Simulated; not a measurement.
# SiGeN (doublet): PBE, r2SCAN, PBE0, B3LYP, wB97M-V, B2PLYP, RPA-PBE over vertical spin and charge gaps, cc-pVTZ

Aim: run SiGeN (doublet) with these functionals over vertical spin and charge gaps, and hold them against the top wave-function level at the same points.

Method: cc-pVTZ, all electrons in the functionals, frozen cores in the correlation of double hybrids and RPA; program: unnamed code, Gaussian basis.

The runs, in order: PBE, r2SCAN, PBE0, B3LYP, wB97M-V, B2PLYP, RPA-PBE, at charge 0, doublet; charge 0, quartet; charge 1, singlet; charge 1, triplet.

6 further runs of the same task are left out: 1 for a known fault of the program, 5 set aside as unsound or not needed.

**1. The system**

The geometry is a PBE0/def2-TZVP stationary point (not a proven minimum). No spin-orbit coupling is included. The filled d shell of Ge may be among the frozen orbitals whatever the setting's name suggests; the logs give the count.

3 atoms, charge 0, spin multiplicity 2.

Atoms are counted from 1 here; the program's logs count them from 0.

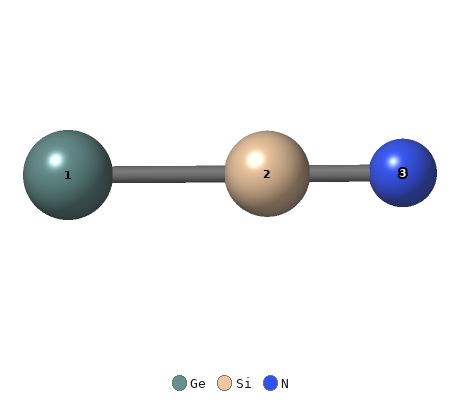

The structure; germanium teal, silicon light orange, nitrogen blue; atoms are numbered from 1 in the order of the file.

No dispersion term is added; wB97M-V holds VV10 nonlocal correlation. B3LYP takes the VWN-RPA correlation.

The geometry shown and the zero of energy belong to the point charge 0, doublet. The yardstick, UCCSD(T), and other wave-function levels (R restricted, U unrestricted, valence and pair active spaces) come from earlier runs.

**2. PBE, charge 0, doublet**

in.yaml reads:

```yaml
crystal:
  periodic: [false, false, false]
  atoms:
    - {symbol: Ge, position_ang: [0.000000, 0.000000, 2.102400]}
    - {symbol: Si, position_ang: [0.000000, 0.000000, -0.250300]}
    - {symbol: N, position_ang: [0.000000, 0.000000, -1.852100]}
basis:
  gaussian: {orbitals: cc-pVTZ}
magnetization: {spin_polarized: true, initial_magnetization: 1}
hamiltonian: {xc: {name: PBE}}
output: {orbitals: {seedname: orbitals}}
```

Started as:

```
$ dft run in.yaml --threads 2 --pin off --events-out ev --progress --plain --max-ram 24576MiB --backend cuda --devices 0, --max-vram 18GiB
```

The log of the run, cut to the lines that bear on the results:

```text
Functional definition: PBE
  name "PBE"
  cite "Perdew, Burke & Ernzerhof, Phys. Rev. Lett. 77, 3865 (1996) doi:10.1103/PhysRevLett.77.3865"
  parent pbe
[...]
807 factors; their error is unknown
[...]
mean field -65869.75628042 eV, -2420.6688951811 hartree, gradient 6.1e-6 eV, S^2 0.764351; 12 other end points of the search recorded, 0 dependent functions left out
reference -65869.75630926 eV, -2420.6688962410 hartree; 27, 26 occupied and 80, 81 virtual orbitals, 807 factors
Total energy: -65869.75630926 eV, -2420.6688962410 hartree
```

Run time: 9.5 s. Hardware: 1 × H100 (card shared with other runs) with 2 threads of AMD EPYC 7R13, shared host; peak host memory 0.78 GiB.

From the report: ⟨S²⟩ of the determinant 0.764 (pure doublet: 0.75).

**3. PBE, charge 0, quartet**

Edit in.yaml of step 2 so:

```diff
@@ -8,3 +8,3 @@
   gaussian: {orbitals: cc-pVTZ}
-magnetization: {spin_polarized: true, initial_magnetization: 1}
+magnetization: {spin_polarized: true, initial_magnetization: 3}
 hamiltonian: {xc: {name: PBE}}
```

Launched as before.

The log of the run, cut to the lines that bear on the results:

```text
Functional definition: PBE
  name "PBE"
  cite "Perdew, Burke & Ernzerhof, Phys. Rev. Lett. 77, 3865 (1996) doi:10.1103/PhysRevLett.77.3865"
  parent pbe
[...]
807 factors; their error is unknown
[...]
mean field -65868.75857597 eV, -2420.6322302187 hartree, gradient 7.3e-6 eV, S^2 3.762326; 10 other end points of the search recorded, 0 dependent functions left out
reference -65868.75860692 eV, -2420.6322313561 hartree; 28, 25 occupied and 79, 82 virtual orbitals, 807 factors
Total energy: -65868.75860692 eV, -2420.6322313561 hartree
```

It took 7.5 s on 1 × H100 (card shared with other runs) with 2 threads of AMD EPYC 7R13, shared host; peak host memory 0.78 GiB.

From the report: ⟨S²⟩ of the determinant 3.762 (pure quartet: 3.75).

From charge 0, doublet: +23.0 kcal/mol.

**4. PBE, charge 1, singlet**

Edit in.yaml of step 3 so:

```diff
@@ -8,3 +8,4 @@
   gaussian: {orbitals: cc-pVTZ}
-magnetization: {spin_polarized: true, initial_magnetization: 3}
+total_charge: 1
+magnetization: {spin_polarized: true, initial_magnetization: 0}
 hamiltonian: {xc: {name: PBE}}
```

Started as:

```
$ dft run in.yaml --threads 1 --pin off --events-out ev --progress --plain --max-ram 4096MiB --backend cpu
```

The log of the run, cut to the lines that bear on the results:

```text
Functional definition: PBE
  name "PBE"
  cite "Perdew, Burke & Ernzerhof, Phys. Rev. Lett. 77, 3865 (1996) doi:10.1103/PhysRevLett.77.3865"
  parent pbe
[...]
807 factors; their error is unknown
[...]
mean field -65861.42260511 eV, -2420.3626382622 hartree, gradient 2.4e-5 eV, S^2 0.378390; 13 other end points of the search recorded, 0 dependent functions left out
reference -65861.42263708 eV, -2420.3626394369 hartree; 26, 26 occupied and 81, 81 virtual orbitals, 807 factors
Total energy: -65861.42263708 eV, -2420.3626394369 hartree
```

Run time: 21 s. Hardware: 1 thread of AMD EPYC 7R13, shared host; peak memory 0.26 GiB.

From the report: ⟨S²⟩ of the determinant 0.378 (pure singlet: 0.00).

From charge 0, doublet: +192.2 kcal/mol.

**5. PBE, charge 1, triplet**

Edit in.yaml of step 4 so:

```diff
@@ -9,3 +9,3 @@
 total_charge: 1
-magnetization: {spin_polarized: true, initial_magnetization: 0}
+magnetization: {spin_polarized: true, initial_magnetization: 2}
 hamiltonian: {xc: {name: PBE}}
```

Started as:

```
$ dft run in.yaml --threads 2 --pin off --events-out ev --progress --plain --max-ram 24576MiB --backend cuda --devices 0, --max-vram 18GiB
```

The log of the run, cut to the lines that bear on the results:

```text
Functional definition: PBE
  name "PBE"
  cite "Perdew, Burke & Ernzerhof, Phys. Rev. Lett. 77, 3865 (1996) doi:10.1103/PhysRevLett.77.3865"
  parent pbe
[...]
807 factors; their error is unknown
[...]
mean field -65860.56928059 eV, -2420.3312791643 hartree, gradient 8.3e-6 eV, S^2 2.016327; 10 other end points of the search recorded, 0 dependent functions left out
reference -65860.56931314 eV, -2420.3312803606 hartree; 27, 25 occupied and 80, 82 virtual orbitals, 807 factors
Total energy: -65860.56931314 eV, -2420.3312803606 hartree
```

Run time: 9.5 s. Hardware: 1 × H100 (card shared with other runs) with 2 threads of AMD EPYC 7R13, shared host; peak host memory 0.78 GiB.

From the report: ⟨S²⟩ of the determinant 2.016 (pure triplet: 2.00).

From charge 0, doublet: +211.9 kcal/mol.

**6. r2SCAN, charge 0, doublet**

in.yaml reads:

```yaml
crystal:
  periodic: [false, false, false]
  atoms:
    - {symbol: Ge, position_ang: [0.000000, 0.000000, 2.102400]}
    - {symbol: Si, position_ang: [0.000000, 0.000000, -0.250300]}
    - {symbol: N, position_ang: [0.000000, 0.000000, -1.852100]}
basis:
  gaussian: {orbitals: cc-pVTZ}
magnetization: {spin_polarized: true, initial_magnetization: 1}
hamiltonian: {xc: {name: r2SCAN}}
output: {forces: true}
```

Same command.

The log of the run:

```text
Functional definition: r2SCAN
  name "r2SCAN"
  cite "Furness, Kaplan, Ning, Perdew & Sun, J. Phys. Chem. Lett. 11, 8208 (2020) doi:10.1021/acs.jpclett.0c02405"
  cite "Furness, Kaplan, Ning, Perdew & Sun, J. Phys. Chem. Lett. 11, 9248 (2020) doi:10.1021/acs.jpclett.0c03077"
  parent r2scan
  parameter k0 = 0.174
  parameter k1 = 0.065
  parameter a1 = 4.9479
  exchange = r2scan_x(k0 = k0, k1 = k1, a1 = a1)
  correlation = r2scan_c
807 factors; their error is unknown
mean field evaluation 1: about -65859.7027 eV, gradient 6.4e1 eV
mean field evaluation 2: about -65584.6434 eV, gradient 1.4e2 eV
mean field evaluation 4: about -65856.3231 eV, gradient 5.7e1 eV
mean field evaluation 8: about -65881.8235 eV, gradient 7.8e-1 eV
mean field evaluation 16: about -65881.8084 eV, gradient 1.0e-1 eV
mean field evaluation 32: about -65876.5304 eV, gradient 1.5e1 eV
mean field evaluation 64: about -65880.9345 eV, gradient 1.6e-4 eV
mean field evaluation 96: about -65880.6285 eV, gradient 1.2e-3 eV
mean field evaluation 128: about -65880.6503 eV, gradient 8.4e-1 eV
mean field evaluation 160: about -65881.8025 eV, gradient 1.1e0 eV
mean field -65881.84356124 eV, -2421.1130945582 hartree, gradient 8.3e-6 eV, S^2 1.081217; 16 other end points of the search recorded, 0 dependent functions left out
the calculation of the forces begins
reference -65881.84357257 eV, -2421.1130949743 hartree; 27, 26 occupied and 80, 81 virtual orbitals, 807 factors
Total energy: -65881.84357257 eV, -2421.1130949743 hartree
Atom 0 at     0.000000     0.000000     2.102400 Å, force     0.000000    -0.000000    -0.033371 eV/Å
Atom 1 at     0.000000     0.000000    -0.250300 Å, force    -0.000000    -0.000000     0.635811 eV/Å
Atom 2 at     0.000000     0.000000    -1.852100 Å, force     0.000000     0.000000    -0.602441 eV/Å
Dipole moment:    -0.000000    -0.000000     0.963381 e Å
```

Run time: 15 s. Hardware: 1 × H100 (card shared with other runs) with 2 threads of AMD EPYC 7R13, shared host; peak host memory 0.82 GiB.

From the report: ⟨S²⟩ of the determinant 1.081 (pure doublet: 0.75).

**7. r2SCAN, charge 0, quartet**

Edit in.yaml of step 6 so:

```diff
@@ -8,4 +8,3 @@
   gaussian: {orbitals: cc-pVTZ}
-magnetization: {spin_polarized: true, initial_magnetization: 1}
+magnetization: {spin_polarized: true, initial_magnetization: 3}
 hamiltonian: {xc: {name: r2SCAN}}
-output: {forces: true}
```

Launched as before.

The log of the run, cut to the lines that bear on the results:

```text
Functional definition: r2SCAN
  name "r2SCAN"
  cite "Furness, Kaplan, Ning, Perdew & Sun, J. Phys. Chem. Lett. 11, 8208 (2020) doi:10.1021/acs.jpclett.0c02405"
  cite "Furness, Kaplan, Ning, Perdew & Sun, J. Phys. Chem. Lett. 11, 9248 (2020) doi:10.1021/acs.jpclett.0c03077"
  parent r2scan
[...]
807 factors; their error is unknown
[...]
mean field -65881.14761297 eV, -2421.0875189308 hartree, gradient 1.5e-6 eV, S^2 3.776065; 7 other end points of the search recorded, 0 dependent functions left out
reference -65881.14762443 eV, -2421.0875193522 hartree; 28, 25 occupied and 79, 82 virtual orbitals, 807 factors
Total energy: -65881.14762443 eV, -2421.0875193522 hartree
```

It took 8.5 s on 1 × H100 (card shared with other runs) with 2 threads of AMD EPYC 7R13, shared host; peak host memory 0.82 GiB.

From the report: ⟨S²⟩ of the determinant 3.776 (pure quartet: 3.75).

From charge 0, doublet: +16.0 kcal/mol.

**8. r2SCAN, charge 1, singlet**

Edit in.yaml of step 7 so:

```diff
@@ -8,3 +8,4 @@
   gaussian: {orbitals: cc-pVTZ}
-magnetization: {spin_polarized: true, initial_magnetization: 3}
+total_charge: 1
+magnetization: {spin_polarized: true, initial_magnetization: 0}
 hamiltonian: {xc: {name: r2SCAN}}
```

Started as:

```
$ dft run in.yaml --threads 1 --pin off --events-out ev --progress --plain --max-ram 4096MiB --backend cpu
```

The log of the run, cut to the lines that bear on the results:

```text
Functional definition: r2SCAN
  name "r2SCAN"
  cite "Furness, Kaplan, Ning, Perdew & Sun, J. Phys. Chem. Lett. 11, 8208 (2020) doi:10.1021/acs.jpclett.0c02405"
  cite "Furness, Kaplan, Ning, Perdew & Sun, J. Phys. Chem. Lett. 11, 9248 (2020) doi:10.1021/acs.jpclett.0c03077"
  parent r2scan
[...]
807 factors; their error is unknown
[...]
mean field -65873.37934192 eV, -2420.8020402352 hartree, gradient 2.2e-5 eV, S^2 0.858418; 16 other end points of the search recorded, 0 dependent functions left out
reference -65873.37935449 eV, -2420.8020406973 hartree; 26, 26 occupied and 81, 81 virtual orbitals, 807 factors
Total energy: -65873.37935449 eV, -2420.8020406973 hartree
```

Wall time 82 s (1 thread of AMD EPYC 7R13, shared host); peak memory 0.3 GiB.

From the report: ⟨S²⟩ of the determinant 0.858 (pure singlet: 0.00). The determinant is far from a pure spin state, so its energy mixes those of several spin states (harmless only where they are near-degenerate, as at dissociation).

From charge 0, doublet: +195.2 kcal/mol.

**9. r2SCAN, charge 1, triplet**

Edit in.yaml of step 8 so:

```diff
@@ -9,3 +9,4 @@
 total_charge: 1
-magnetization: {spin_polarized: true, initial_magnetization: 0}
+magnetization: {spin_polarized: true, initial_magnetization: 2}
 hamiltonian: {xc: {name: r2SCAN}}
+output: {forces: true}
```

Started as:

```
$ dft run in.yaml --threads 2 --pin off --events-out ev --progress --plain --max-ram 24576MiB --backend cuda --devices 0, --max-vram 18GiB
```

The log of the run:

```text
Functional definition: r2SCAN
  name "r2SCAN"
  cite "Furness, Kaplan, Ning, Perdew & Sun, J. Phys. Chem. Lett. 11, 8208 (2020) doi:10.1021/acs.jpclett.0c02405"
  cite "Furness, Kaplan, Ning, Perdew & Sun, J. Phys. Chem. Lett. 11, 9248 (2020) doi:10.1021/acs.jpclett.0c03077"
  parent r2scan
  parameter k0 = 0.174
  parameter k1 = 0.065
  parameter a1 = 4.9479
  exchange = r2scan_x(k0 = k0, k1 = k1, a1 = a1)
  correlation = r2scan_c
807 factors; their error is unknown
mean field evaluation 1: about -65825.4732 eV, gradient 9.0e1 eV
mean field evaluation 2: about -65495.2434 eV, gradient 1.4e2 eV
mean field evaluation 4: about -65862.2351 eV, gradient 3.9e1 eV
mean field evaluation 8: about -65872.7495 eV, gradient 8.4e-1 eV
mean field evaluation 16: about -65872.7568 eV, gradient 8.2e-2 eV
mean field evaluation 32: about -65825.4732 eV, gradient 9.0e1 eV
mean field evaluation 64: about -65872.3754 eV, gradient 7.1e-6 eV
mean field evaluation 96: about -65872.7381 eV, gradient 6.1e-1 eV
mean field evaluation 128: about -65872.7569 eV, gradient 3.2e-6 eV
mean field -65872.75688097 eV, -2420.7791652175 hartree, gradient 3.2e-6 eV, S^2 2.062198; 13 other end points of the search recorded, 0 dependent functions left out
the calculation of the forces begins
reference -65872.75689336 eV, -2420.7791656729 hartree; 27, 25 occupied and 80, 82 virtual orbitals, 807 factors
Total energy: -65872.75689336 eV, -2420.7791656729 hartree
Atom 0 at     0.000000     0.000000     2.102400 Å, force     0.000000     0.000000     1.112573 eV/Å
Atom 1 at     0.000000     0.000000    -0.250300 Å, force    -0.000000    -0.000000     1.646295 eV/Å
Atom 2 at     0.000000     0.000000    -1.852100 Å, force     0.000000     0.000000    -2.758868 eV/Å
Dipole moment:    -0.000000    -0.000000     0.415594 e Å
```

It took 9.5 s on 1 × H100 (card shared with other runs) with 2 threads of AMD EPYC 7R13, shared host; peak host memory 0.8 GiB.

From the report: ⟨S²⟩ of the determinant 2.062 (pure triplet: 2.00).

From charge 0, doublet: +209.5 kcal/mol.

**10. PBE0, charge 0, doublet**

Edit in.yaml of step 9 so:

```diff
@@ -8,5 +8,4 @@
   gaussian: {orbitals: cc-pVTZ}
-total_charge: 1
-magnetization: {spin_polarized: true, initial_magnetization: 2}
-hamiltonian: {xc: {name: r2SCAN}}
-output: {forces: true}
+magnetization: {spin_polarized: true, initial_magnetization: 1}
+hamiltonian: {xc: {name: PBE0}}
+output: {forces: true, orbitals: {seedname: orbitals}}
```

The command is unchanged.

The log of the run, cut to the lines that bear on the results:

```text
Functional definition: PBE0
  name "PBE0"
  cite "Adamo & Barone, J. Chem. Phys. 110, 6158 (1999) doi:10.1063/1.478522"
  cite "Perdew, Burke & Ernzerhof, Phys. Rev. Lett. 77, 3865 (1996) doi:10.1103/PhysRevLett.77.3865"
  parent pbe
[...]
876 factors; their error is unknown
[...]
mean field -65871.25709071 eV, -2420.7240489418 hartree, gradient 1.9e-5 eV, S^2 1.179794; 10 other end points of the search recorded, 0 dependent functions left out
[...]
reference -65871.25711311 eV, -2420.7240497650 hartree; 27, 26 occupied and 80, 81 virtual orbitals, 876 factors
Total energy: -65871.25711311 eV, -2420.7240497650 hartree
Atom 0 at     0.000000     0.000000     2.102400 Å, force     0.000000     0.000000     0.042841 eV/Å
Atom 1 at     0.000000     0.000000    -0.250300 Å, force    -0.000000    -0.000000     0.132839 eV/Å
Atom 2 at     0.000000     0.000000    -1.852100 Å, force     0.000000     0.000000    -0.175680 eV/Å
Dipole moment:    -0.000000    -0.000000     0.990664 e Å
```

Run time: 9.5 s. Hardware: 1 × H100 (card shared with other runs) with 2 threads of AMD EPYC 7R13, shared host; peak host memory 0.79 GiB.

From the report: ⟨S²⟩ of the determinant 1.180 (pure doublet: 0.75).

**11. PBE0, charge 0, quartet**

Edit in.yaml of step 10 so:

```diff
@@ -8,4 +8,4 @@
   gaussian: {orbitals: cc-pVTZ}
-magnetization: {spin_polarized: true, initial_magnetization: 1}
+magnetization: {spin_polarized: true, initial_magnetization: 3}
 hamiltonian: {xc: {name: PBE0}}
-output: {forces: true, orbitals: {seedname: orbitals}}
+output: {orbitals: {seedname: orbitals}}
```

Same command.

The log of the run, cut to the lines that bear on the results:

```text
Functional definition: PBE0
  name "PBE0"
  cite "Adamo & Barone, J. Chem. Phys. 110, 6158 (1999) doi:10.1063/1.478522"
  cite "Perdew, Burke & Ernzerhof, Phys. Rev. Lett. 77, 3865 (1996) doi:10.1103/PhysRevLett.77.3865"
  parent pbe
[...]
876 factors; their error is unknown
[...]
mean field -65870.63720301 eV, -2420.7012684891 hartree, gradient 1.2e-5 eV, S^2 3.771199; 4 other end points of the search recorded, 0 dependent functions left out
reference -65870.63722664 eV, -2420.7012693574 hartree; 28, 25 occupied and 79, 82 virtual orbitals, 876 factors
Total energy: -65870.63722664 eV, -2420.7012693574 hartree
```

It took 5.5 s on 1 × H100 (card shared with other runs) with 2 threads of AMD EPYC 7R13, shared host; peak host memory 0.79 GiB.

From the report: ⟨S²⟩ of the determinant 3.771 (pure quartet: 3.75).

From charge 0, doublet: +14.3 kcal/mol.

**12. PBE0, charge 1, singlet**

Edit in.yaml of step 11 so:

```diff
@@ -8,3 +8,4 @@
   gaussian: {orbitals: cc-pVTZ}
-magnetization: {spin_polarized: true, initial_magnetization: 3}
+total_charge: 1
+magnetization: {spin_polarized: true, initial_magnetization: 0}
 hamiltonian: {xc: {name: PBE0}}
```

Started as:

```
$ dft run in.yaml --threads 1 --pin off --events-out ev --progress --plain --max-ram 4096MiB --backend cpu
```

The log of the run, cut to the lines that bear on the results:

```text
Functional definition: PBE0
  name "PBE0"
  cite "Adamo & Barone, J. Chem. Phys. 110, 6158 (1999) doi:10.1063/1.478522"
  cite "Perdew, Burke & Ernzerhof, Phys. Rev. Lett. 77, 3865 (1996) doi:10.1103/PhysRevLett.77.3865"
  parent pbe
[...]
876 factors; their error is unknown
[...]
mean field -65862.88876099 eV, -2420.4165184970 hartree, gradient 2.0e-5 eV, S^2 0.990654; 7 other end points of the search recorded, 0 dependent functions left out
reference -65862.88878593 eV, -2420.4165194136 hartree; 26, 26 occupied and 81, 81 virtual orbitals, 876 factors
Total energy: -65862.88878593 eV, -2420.4165194136 hartree
```

Wall time 26 s (1 thread of AMD EPYC 7R13, shared host); peak memory 0.33 GiB.

From the report: ⟨S²⟩ of the determinant 0.991 (pure singlet: 0.00). The determinant is far from a pure spin state, so its energy mixes those of several spin states (harmless only where they are near-degenerate, as at dissociation).

From charge 0, doublet: +193.0 kcal/mol.

**13. PBE0, charge 1, triplet**

Edit in.yaml of step 12 so:

```diff
@@ -9,4 +9,4 @@
 total_charge: 1
-magnetization: {spin_polarized: true, initial_magnetization: 0}
+magnetization: {spin_polarized: true, initial_magnetization: 2}
 hamiltonian: {xc: {name: PBE0}}
-output: {orbitals: {seedname: orbitals}}
+output: {forces: true, orbitals: {seedname: orbitals}}
```

Started as:

```
$ dft run in.yaml --threads 2 --pin off --events-out ev --progress --plain --max-ram 24576MiB --backend cuda --devices 0, --max-vram 18GiB
```

The log of the run, cut to the lines that bear on the results:

```text
Functional definition: PBE0
  name "PBE0"
  cite "Adamo & Barone, J. Chem. Phys. 110, 6158 (1999) doi:10.1063/1.478522"
  cite "Perdew, Burke & Ernzerhof, Phys. Rev. Lett. 77, 3865 (1996) doi:10.1103/PhysRevLett.77.3865"
  parent pbe
[...]
876 factors; their error is unknown
[...]
mean field -65862.32542317 eV, -2420.3958162139 hartree, gradient 5.5e-6 eV, S^2 2.066695; 8 other end points of the search recorded, 0 dependent functions left out
[...]
reference -65862.32544748 eV, -2420.3958171072 hartree; 27, 25 occupied and 80, 82 virtual orbitals, 876 factors
Total energy: -65862.32544748 eV, -2420.3958171072 hartree
Atom 0 at     0.000000     0.000000     2.102400 Å, force     0.000000    -0.000000     1.243709 eV/Å
Atom 1 at     0.000000     0.000000    -0.250300 Å, force    -0.000000    -0.000000     1.036380 eV/Å
Atom 2 at     0.000000     0.000000    -1.852100 Å, force     0.000000     0.000000    -2.280089 eV/Å
Dipole moment:    -0.000000    -0.000000     0.482887 e Å
```

It took 20 s on 1 × H100 (card shared with other runs) with 2 threads of AMD EPYC 7R13, shared host; peak host memory 0.81 GiB.

From the report: ⟨S²⟩ of the determinant 2.067 (pure triplet: 2.00).

From charge 0, doublet: +206.0 kcal/mol.

**14. B3LYP, charge 0, doublet**

in.yaml reads:

```yaml
crystal:
  periodic: [false, false, false]
  atoms:
    - {symbol: Ge, position_ang: [0.000000, 0.000000, 2.102400]}
    - {symbol: Si, position_ang: [0.000000, 0.000000, -0.250300]}
    - {symbol: N, position_ang: [0.000000, 0.000000, -1.852100]}
basis:
  gaussian: {orbitals: cc-pVTZ}
magnetization: {spin_polarized: true, initial_magnetization: 1}
hamiltonian: {xc: {name: B3LYP}}
```

The command is unchanged.

The log of the run, cut to the lines that bear on the results:

```text
Functional definition: B3LYP
  name "B3LYP"
  cite "Stephens, Devlin, Chabalowski & Frisch, J. Phys. Chem. 98, 11623 (1994) doi:10.1021/j100096a001"
  cite "Becke, Phys. Rev. A 38, 3098 (1988) doi:10.1103/PhysRevA.38.3098"
  cite "Lee, Yang & Parr, Phys. Rev. B 37, 785 (1988) doi:10.1103/PhysRevB.37.785"
  cite "Vosko, Wilk & Nusair, Can. J. Phys. 58, 1200 (1980) doi:10.1139/p80-159"
[...]
873 factors; their error is unknown
[...]
mean field -65885.34263808 eV, -2421.2416832601 hartree, gradient 1.9e-5 eV, S^2 0.986482; 5 other end points of the search recorded, 0 dependent functions left out
reference -65885.34282947 eV, -2421.2416902935 hartree; 27, 26 occupied and 80, 81 virtual orbitals, 873 factors
Total energy: -65885.34282947 eV, -2421.2416902935 hartree
```

Run time: 11 s. Hardware: 1 × H100 (card shared with other runs) with 2 threads of AMD EPYC 7R13, shared host; peak host memory 0.78 GiB.

From the report: ⟨S²⟩ of the determinant 0.986 (pure doublet: 0.75).

(Continued in part 2 of 3.)
